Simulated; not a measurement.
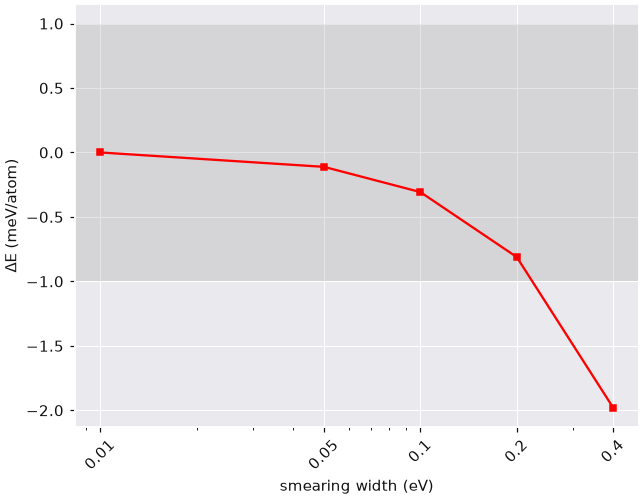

Convergence test: the smearing width is varied and all else is held.
CdTe (P3_121, 6 atoms in the cell); DFT PBE, scalar-relativistic, plane waves, PAW; cutoff 420 eV, 6×6×2 k-mesh, Gaussian smearing.
ΔE is the free energy less its value at the smallest setting, 0.01 eV.
Dashed lines or grey bands mark the tolerance: 1 meV/atom.

> What is enough for the free energy to 1 meV/atom?

The free energy is within 1 meV/atom of the smallest setting's value from 0.2 eV down. It is off by −2 meV/atom at 0.4 eV. The free energy falls with the width because it holds the −TS term of the fractional occupations.

Timing: 5 timed runs behind this (PBE single point) needed 10 to 11 s of wall time each (median 10 s), on one thread of Intel Xeon Platinum 8259CL (Skylake/Cascade Lake). Shared hosts; development build.
